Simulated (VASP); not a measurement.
# CdSe (Cadmoselite): the band gap up a ladder of functionals, part 6 of 7

Aim: the band gap of CdSe (Cadmoselite) at many levels of theory on one cell, with the cost of each. LASPH is on for some levels and off for others; the table marks which. The start is a cell from a database of measured crystal structures.

VASP 6.6.1, plane waves and PAW; the level of theory is named at each step.

So far, least gap on mesh and path (eV): step 2 (bands, level LDA, k 4×4×2) 0.444; step 10 (bands, level HSEsol, k 4×4×2) 1.53; step 12 (bands, level r2SCAN-EpsX, k 4×4×2) 1.60; step 13 (bands, level B3LYP, k 4×4×2) 1.93; step 14 (bands, level PBE + SOC) 0.577.

The database entry behind the starting cell differs from later determinations by our own check (inner coordinate of an old entry), so it need not match the best structure at ambient conditions.

### 15. Starting orbitals for the hybrid with PBE + SOC

Level of this step: PBE, spin-orbit coupling; plane waves and PAW (Cd, Se) (VASP).

Again a semilocal start for the hybrid that follows.

Input file INCAR:

```
SYSTEM = CdSe
PREC = Accurate
ENCUT = 400
EDIFF = 1E-05
NELM = 100
ISMEAR = 0
SIGMA = 0.02
LREAL = .FALSE.
ALGO = Normal
GGA = PE
LNONCOLLINEAR = .TRUE.
MAGMOM = 0 0 0 0 0 0 0 0 0 0 0 0
NBANDS = 48
GGA_COMPAT = .FALSE.
LASPH = .TRUE.
LSORBIT = .TRUE.
LORBIT = 11
LWAVE = .TRUE.
LCHARG = .FALSE.
KPAR = 4
NCORE = 2
```

Input file POSCAR:

```
CdSe
1.0
    4.3000000000      0.0000000000      0.0000000000
   -2.1500000000      3.7239092363      0.0000000000
    0.0000000000      0.0000000000      7.0200000000
Cd Se
2 2
Direct
    0.3333333333      0.6666666667      0.0000000000
    0.6666666667      0.3333333333      0.5000000000
    0.3333333333      0.6666666667      0.3850000000
    0.6666666667      0.3333333333      0.8850000000
```

Input file KPOINTS:

```
Automatic mesh
0
Gamma
4 4 2
0 0 0
```

The projector-augmented-wave data sets are Cd and Se (PBE family, release 64).

Started as:

```sh
$ mpirun -np 8 vasp_ncl
```

Numbers of over 12 decimals in the logs are rounded to 6 here.

Log:

```text
[... set-up lines as in an earlier step ...]
 entering main loop
       N       E                     dE             d eps       ncg     rms          rms(c)
DAV:   1     0.217290150748E+03    0.21729E+03   -0.14726E+04   776   0.110E+03
DAV:   2     0.111670806358E+01   -0.21617E+03   -0.20971E+03   872   0.306E+02
DAV:   3    -0.115946929265E+02   -0.12711E+02   -0.12641E+02   896   0.736E+01
DAV:   4    -0.117145269576E+02   -0.11983E+00   -0.11974E+00   872   0.679E+00
DAV:   5    -0.117154651821E+02   -0.93822E-03   -0.93813E-03   864   0.552E-01    0.917E+00
DAV:   6    -0.109766090791E+02    0.73886E+00   -0.13516E+00   904   0.120E+01    0.714E+00
DAV:   7    -0.109448682871E+02    0.31741E-01   -0.65170E-01   856   0.432E+00    0.269E+00
DAV:   8    -0.109414230148E+02    0.34453E-02   -0.70528E-02   840   0.280E+00    0.760E-01
DAV:   9    -0.109414370250E+02   -0.14010E-04   -0.47428E-03   888   0.633E-01    0.250E-01
DAV:  10    -0.109417141079E+02   -0.27708E-03   -0.18593E-03   840   0.445E-01    0.700E-02
DAV:  11    -0.109419031109E+02   -0.18900E-03   -0.68999E-04   840   0.306E-01    0.753E-02
DAV:  12    -0.109419125511E+02   -0.94402E-05   -0.87522E-05   848   0.721E-02
   1 F= -.10941913E+02 E0= -.10941913E+02  d E =-.102808E-13  mag=    -0.0000     0.0000     0.0000
 writing wavefunctions
```

The job ended after 7.4 s (8 MPI ranks of Intel Xeon 6975P-C (Granite Rapids), shared host; peak memory 1.9 GiB; 54 s of CPU time).

OUTCAR, selected parts (step 15):

```text
   k-points           NKPTS =      8   k-points in BZ     NKDIM =      8   number of bands    NBANDS=     48

   NELECT =      36.0000    total number of electrons

 E-fermi :   1.1654

 k-point     1 :       0.0000    0.0000    0.0000
  band No.  band energies     occupation
    ...
     32       0.7083      1.00000
     33       1.0635      1.00000
     34       1.0635      1.00000
     35       1.0665      1.00000
     36       1.0665      1.00000
     37       1.6456      0.00000
     38       1.6456      0.00000
     39       3.0561      0.00000
     40       3.0561      0.00000
     41       6.6085      0.00000
    ...

  Total        2.6226076      2.6226076      0.9553171      0.0000000      0.0000000     -0.0000000
  in kB       37.3799951     37.3799951     13.6161234      0.0000000      0.0000000     -0.0000000
  external PRESSURE =      29.4587045 kB  Pullay stress =       0.0000000 kB

 POSITION                                       TOTAL-FORCE (eV/Angst)
 -----------------------------------------------------------------------------------
     -0.00000      2.48261      0.00000         0.000000     -0.000000      0.306002
      2.15000      1.24130      3.51000        -0.000000      0.000000      0.306002
     -0.00000      2.48261      2.70270         0.000000     -0.000000     -0.306002
      2.15000      1.24130      6.21270         0.000000      0.000000     -0.306002
 -----------------------------------------------------------------------------------
    total drift:                               -0.000000      0.000000      0.000194

  FREE ENERGIE OF THE ION-ELECTRON SYSTEM (eV)
  ---------------------------------------------------
  free  energy   TOTEN  =       -10.9419125511 eV

  energy  without entropy=      -10.9419125511  energy(sigma->0) =      -10.94191255

 Spin-Orbit-Coupling matrix elements
 Ion:    1  E_soc:     -0.0582404
 Ion:    2  E_soc:     -0.0582404
 Ion:    3  E_soc:     -0.0389609
 Ion:    4  E_soc:     -0.0389609

 magnetization (x)
# of ion       s       p       d       tot
------------------------------------------
    1        0.000   0.000  -0.000   0.000
    2       -0.000  -0.000   0.000  -0.000
    3        0.000  -0.000   0.000  -0.000
    4       -0.000   0.000  -0.000   0.000
--------------------------------------------------
tot         -0.000   0.000   0.000   0.000

 magnetization (y)
# of ion       s       p       d       tot
------------------------------------------
    1        0.000   0.000   0.000   0.000
    2        0.000   0.000   0.000   0.000
    3       -0.000   0.000   0.000  -0.000
    4       -0.000   0.000   0.000  -0.000
--------------------------------------------------
tot          0.000   0.000   0.000   0.000

 magnetization (z)
# of ion       s       p       d       tot
------------------------------------------
    1       -0.000   0.000  -0.000  -0.000
    2       -0.000   0.000  -0.000  -0.000
    3        0.000   0.000  -0.000   0.000
    4        0.000   0.000   0.000   0.000
--------------------------------------------------
tot         -0.000   0.000  -0.000  -0.000

[... 8 parts as in an earlier step ...]

[... 8 further parts left out ...]
```

At this level the cell is under a pressure of 2.9 GPa, so at these settings it is away from equilibrium.

This step gave:

- SCF cycles: 12
- irreducible k-points: 8
- Fermi energy: 1.165 eV
- pressure: 2.946 GPa
- gap on the k-mesh: 0.5791 eV
- least direct gap on the k-mesh: 0.5791 eV

On-site spin-orbit energy by atom:

```
atom  on-site spin-orbit energy (eV)
 Cd1                         -0.0582
 Cd2                         -0.0582
 Se3                         -0.0390
 Se4                         -0.0390
```

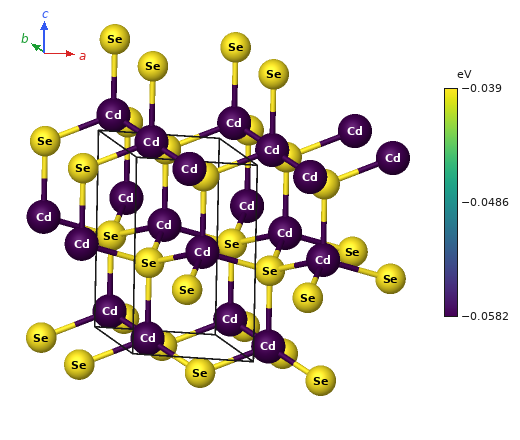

Atoms coloured by on-site spin-orbit energy. 2×2×1 cells are drawn. Some periodic images of atoms are drawn too.

Force by atom:

| atom | x (eV/Å) | y (eV/Å) | z (eV/Å) | size |
| --- | --- | --- | --- | --- |
| Cd1 | 0.000 | 0.000 | 0.306 | 0.306 |
| Cd2 | 0.000 | 0.000 | 0.306 | 0.306 |
| Se3 | 0.000 | 0.000 | -0.306 | 0.306 |
| Se4 | 0.000 | 0.000 | -0.306 | 0.306 |

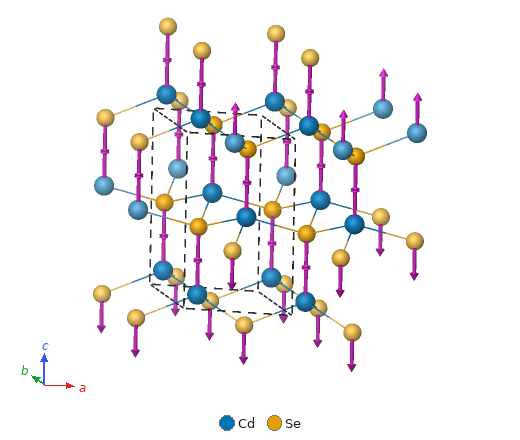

Force as arrows, the longest 0.306 eV/Å. 2×2×1 cells are drawn. Some periodic images of atoms are drawn too.

### 16. Bands with HSE06 + SOC

This step: HSE06, spin-orbit coupling; plane waves and PAW (Cd, Se) (VASP 6.6.1).

Input file INCAR:

```
SYSTEM = CdSe
PREC = Accurate
ENCUT = 400
EDIFF = 1E-06
NELM = 100
ISMEAR = 0
SIGMA = 0.02
LREAL = .FALSE.
ALGO = Normal
LHFCALC = .TRUE.
AEXX = 0.25
GGA = PE
HFSCREEN = 0.2
LASPH = .TRUE.
LNONCOLLINEAR = .TRUE.
MAGMOM = 0 0 0 0 0 0 0 0 0 0 0 0
NBANDS = 48
GGA_COMPAT = .FALSE.
LSORBIT = .TRUE.
PRECFOCK = Fast
LORBIT = 11
LWAVE = .FALSE.
LCHARG = .FALSE.
KPAR = 4
```

POSCAR is that of step 15.

KPOINTS is that of step 15.

Input file KPOINTS_OPT:

```
Line mode
6
Line-mode
Reciprocal
  0.00000000   0.00000000   0.00000000 GAMMA
  0.50000000   0.00000000   0.00000000 M

  0.50000000   0.00000000   0.00000000 M
  0.33333333   0.33333333   0.00000000 K

  0.33333333   0.33333333   0.00000000 K
  0.00000000   0.00000000   0.00000000 GAMMA

  0.00000000   0.00000000   0.00000000 GAMMA
  0.00000000   0.00000000   0.50000000 A

  0.00000000   0.00000000   0.50000000 A
  0.50000000   0.00000000   0.50000000 L

  0.50000000   0.00000000   0.50000000 L
  0.33333333   0.33333333   0.50000000 H

  0.33333333   0.33333333   0.50000000 H
  0.00000000   0.00000000   0.50000000 A

  0.50000000   0.00000000   0.50000000 L
  0.50000000   0.00000000   0.00000000 M

  0.33333333   0.33333333   0.00000000 K
  0.33333333   0.33333333   0.50000000 H
```

The run starts from files that an earlier step left in the folder.

Started as:

```sh
$ mpirun -np 8 vasp_ncl
```

Log:

```text
[... set-up lines as in an earlier step ...]
 entering main loop
       N       E                     dE             d eps       ncg     rms          rms(c)
DAV:   1    -0.137328368631E+02   -0.13733E+02   -0.10004E+00   776   0.812E+00    0.302E+00
DAV:   2    -0.137428451403E+02   -0.10008E-01   -0.95150E-02   832   0.324E+00    0.178E+00
DAV:   3    -0.137402318163E+02    0.26133E-02   -0.68427E-03   848   0.842E-01    0.108E+00
DAV:   4    -0.137395106052E+02    0.72121E-03   -0.82708E-04   872   0.247E-01    0.640E-01
[...]
DAV:   8    -0.137392311724E+02    0.68304E-05   -0.29900E-06   720   0.123E-02    0.710E-02
DAV:   9    -0.137392291937E+02    0.19787E-05   -0.12203E-06   656   0.757E-03    0.406E-02
DAV:  10    -0.137392287064E+02    0.48731E-06   -0.47939E-07   560   0.479E-03
   1 F= -.13739229E+02 E0= -.13739229E+02  d E =-.801693E-24  mag=    -0.0000     0.0000    -0.0000
 Start KPOINTS_OPT (optional k-point list driver)
k-point batch [1-8\54]
       N       E                     dE             ncg
DAV:   1     0.362766983160E+03   -0.37349E+04      768
DAV:   2    -0.177297060111E+04   -0.21357E+04      840
DAV:   3    -0.193278529755E+04   -0.15981E+03      864
DAV:   4    -0.193687046882E+04   -0.40852E+01      864
DAV:   5    -0.193691512136E+04   -0.44653E-01      848
DAV:   6    -0.193691578140E+04   -0.66004E-03      872
DAV:   7    -0.193691579332E+04   -0.11920E-04      712
DAV:   8    -0.193691579362E+04   -0.29913E-06      592
[...]
k-point batch [49-54\54]
       N       E                     dE             ncg
DAV:   1     0.191632865007E+04   -0.56699E+04      576
DAV:   2     0.343469464425E+03   -0.15729E+04      624
DAV:   3     0.237685682489E+03   -0.10578E+03      704
DAV:   4     0.235364153292E+03   -0.23215E+01      648
DAV:   5     0.235345772867E+03   -0.18380E-01      640
DAV:   6     0.235345600262E+03   -0.17260E-03      648
DAV:   7     0.235345598536E+03   -0.17266E-05      528
DAV:   8     0.235345598503E+03   -0.33173E-07      440
```

It took 17 min on 8 MPI ranks; peak memory 3.4 GiB; 2.2 h of CPU time.

OUTCAR, selected parts (step 16):

```text
 POSITION                                       TOTAL-FORCE (eV/Angst)
 -----------------------------------------------------------------------------------
     -0.00000      2.48261      0.00000         0.000000     -0.000000      0.297893
      2.15000      1.24130      3.51000         0.000000     -0.000000      0.297893
     -0.00000      2.48261      2.70270        -0.000000      0.000000     -0.297893
      2.15000      1.24130      6.21270         0.000000     -0.000000     -0.297893
 -----------------------------------------------------------------------------------
    total drift:                               -0.000000      0.000000      0.000029

  FREE ENERGIE OF THE ION-ELECTRON SYSTEM (eV)
  ---------------------------------------------------
  free  energy   TOTEN  =       -13.7392287064 eV

  energy  without entropy=      -13.7392287064  energy(sigma->0) =      -13.73922871

 magnetization (x)
# of ion       s       p       d       tot
------------------------------------------
    1        0.000   0.000   0.000   0.000
    2        0.000   0.000  -0.000   0.000
    3       -0.000   0.000   0.000   0.000
    4        0.000  -0.000   0.000  -0.000
--------------------------------------------------
tot          0.000   0.000  -0.000   0.000

 magnetization (y)
# of ion       s       p       d       tot
------------------------------------------
    1        0.000   0.000   0.000   0.000
    2        0.000   0.000   0.000   0.000
    3        0.000   0.000  -0.000  -0.000
    4        0.000   0.000  -0.000  -0.000
--------------------------------------------------
tot          0.000   0.000  -0.000   0.000

 magnetization (z)
# of ion       s       p       d       tot
------------------------------------------
    1       -0.000   0.000   0.000  -0.000
    2       -0.000  -0.000  -0.000  -0.000
    3        0.000   0.000   0.000   0.000
    4       -0.000  -0.000  -0.000  -0.000
--------------------------------------------------
tot         -0.000   0.000   0.000  -0.000

[... 1 part as in an earlier step ...]

[... 2 further parts left out ...]
[key lines of the parts left out:]
E-fermi :   0.6043
```

The electronic bands at the labelled points (eV, zero at the valence-band top; v1 is the highest filled band, c1 the lowest empty one):

| point | v4 | v3 | v2 | v1 | c1 | c2 | c3 | c4 |
| --- | --- | --- | --- | --- | --- | --- | --- | --- |
| Γ | -0.01 | -0.01 | 0.00 | 0.00 | 1.54 | 1.54 | 2.99 | 2.99 |
| M | -1.48 | -1.48 | -1.00 | -1.00 | 4.10 | 4.10 | 4.17 | 4.17 |
| K | -2.09 | -2.04 | -1.94 | -1.94 | 5.09 | 5.09 | 5.71 | 5.89 |
| Γ | -0.01 | -0.01 | 0.00 | 0.00 | 1.54 | 1.54 | 2.99 | 2.99 |
| A | -0.41 | -0.41 | -0.41 | -0.41 | 3.21 | 3.21 | 3.21 | 3.21 |
| L | -1.45 | -1.45 | -1.45 | -1.45 | 3.81 | 3.81 | 3.81 | 3.81 |
| H | -1.29 | -1.29 | -1.23 | -1.23 | 4.67 | 4.67 | 4.72 | 4.72 |
| A | -0.41 | -0.41 | -0.41 | -0.41 | 3.21 | 3.21 | 3.21 | 3.21 |
| jump to L | -1.45 | -1.45 | -1.45 | -1.45 | 3.81 | 3.81 | 3.81 | 3.81 |
| M | -1.48 | -1.48 | -1.00 | -1.00 | 4.10 | 4.10 | 4.17 | 4.17 |
| jump to K | -2.09 | -2.04 | -1.94 | -1.94 | 5.09 | 5.09 | 5.71 | 5.89 |
| H | -1.29 | -1.29 | -1.23 | -1.23 | 4.67 | 4.67 | 4.72 | 4.72 |

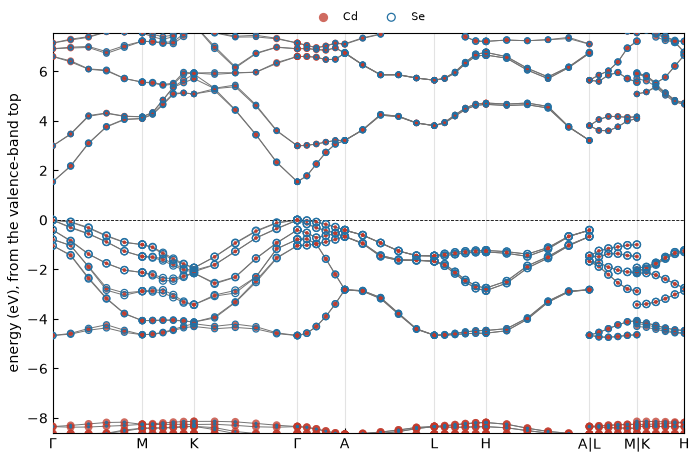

Electronic bands along the path; dots are coloured as in the legend, and their area grows with the weight.

The gap is 1.54 eV, direct at Γ. Against HSE06 that is -0.14 eV; this run took 5.9 times the core time.

### 17. Bands with TB-mBJ + SOC

This step: TB-mBJ, spin-orbit coupling; plane waves and PAW (Cd, Se) (VASP 6.6.1).

Input file INCAR:

```
SYSTEM = CdSe
PREC = Accurate
ENCUT = 400
EDIFF = 1E-06
NELM = 150
ISMEAR = 0
SIGMA = 0.02
LREAL = .FALSE.
ALGO = Normal
METAGGA = MBJ
LASPH = .TRUE.
LNONCOLLINEAR = .TRUE.
MAGMOM = 0 0 0 0 0 0 0 0 0 0 0 0
NBANDS = 48
GGA_COMPAT = .FALSE.
LSORBIT = .TRUE.
LORBIT = 11
LWAVE = .FALSE.
LCHARG = .FALSE.
KPAR = 4
NCORE = 2
```

POSCAR is that of step 16.

Input file KPOINTS:

```
Automatic mesh
0
Gamma
4 4 3
0 0 0
```

Edit KPOINTS_OPT of step 16 so:

```diff
@@ -1,3 +1,3 @@
 Line mode
-6
+16
 Line-mode
```

Started as:

```sh
$ mpirun -np 8 vasp_ncl
```

Log:

```text
[... set-up lines as in an earlier step ...]
 entering main loop
       N       E                     dE             d eps       ncg     rms          rms(c)
DAV:   1     0.101142875680E+04    0.10114E+04   -0.14866E+04  1176   0.111E+03
DAV:   2     0.795826396882E+03   -0.21560E+03   -0.20930E+03  1272   0.307E+02
DAV:   3     0.783609724616E+03   -0.12217E+02   -0.12146E+02  1368   0.724E+01
DAV:   4     0.783493212139E+03   -0.11651E+00   -0.11642E+00  1280   0.672E+00
[...]
DAV:  49     0.787951347081E+03    0.11750E-05    0.48106E-13   576   0.654E-06    0.620E-06
DAV:  50     0.787951348437E+03    0.13561E-05    0.22981E-12   576   0.367E-06    0.227E-06
DAV:  51     0.787951349040E+03    0.60225E-06    0.80015E-13   576   0.273E-06
   1 F= 0.78795135E+03 E0= 0.78795135E+03  d E =-.200734E-11  mag=    -0.0000    -0.0000    -0.0000
 Start KPOINTS_OPT (optional k-point list driver)
k-point batch [1-12\144]
       N       E                     dE             ncg
DAV:   1     0.719895569553E+03   -0.18966E+04     1168
DAV:   2    -0.193482655008E+04   -0.26547E+04     1328
DAV:   3    -0.207357393250E+04   -0.13875E+03     1392
DAV:   4    -0.207490004233E+04   -0.13261E+01     1328
DAV:   5    -0.207491675846E+04   -0.16716E-01     1360
DAV:   6    -0.207491712067E+04   -0.36221E-03     1336
DAV:   7    -0.207491713294E+04   -0.12271E-04     1160
DAV:   8    -0.207491713346E+04   -0.52706E-06      976
[...]
k-point batch [133-144\144]
       N       E                     dE             ncg
DAV:   1     0.489845806865E+03   -0.11415E+05     1168
DAV:   2    -0.205335734188E+04   -0.25432E+04     1280
DAV:   3    -0.217894992403E+04   -0.12559E+03     1400
DAV:   4    -0.217999998352E+04   -0.10501E+01     1248
DAV:   5    -0.218000906766E+04   -0.90841E-02     1272
DAV:   6    -0.218000922956E+04   -0.16190E-03     1280
DAV:   7    -0.218000923411E+04   -0.45509E-05     1096
DAV:   8    -0.218000923428E+04   -0.16137E-06      824
```

It took 97 s on 8 MPI ranks; peak memory 2.4 GiB.

(Continued in part 7 of 7.)

[Lines on the potential files, build, host, timing and source positions are cut from VASP's logs without a mark.]

[Logs are printed without paths, hosts, clocks, repeated set-up lines and the standing remarks that a program may print on its own settings, such as how far it seeks lower states.]

[Hosts, paths, dates, database ids (printed as entryN), source tags and the programs' standing remarks are cut or masked in the printed files.]

[A measured line is paired with the nearest computed mode of its activity, which favours agreement.]

[In band tables of VASP the shares of atoms and orbitals are scaled to a sum of 1 inside the atoms' spheres.]
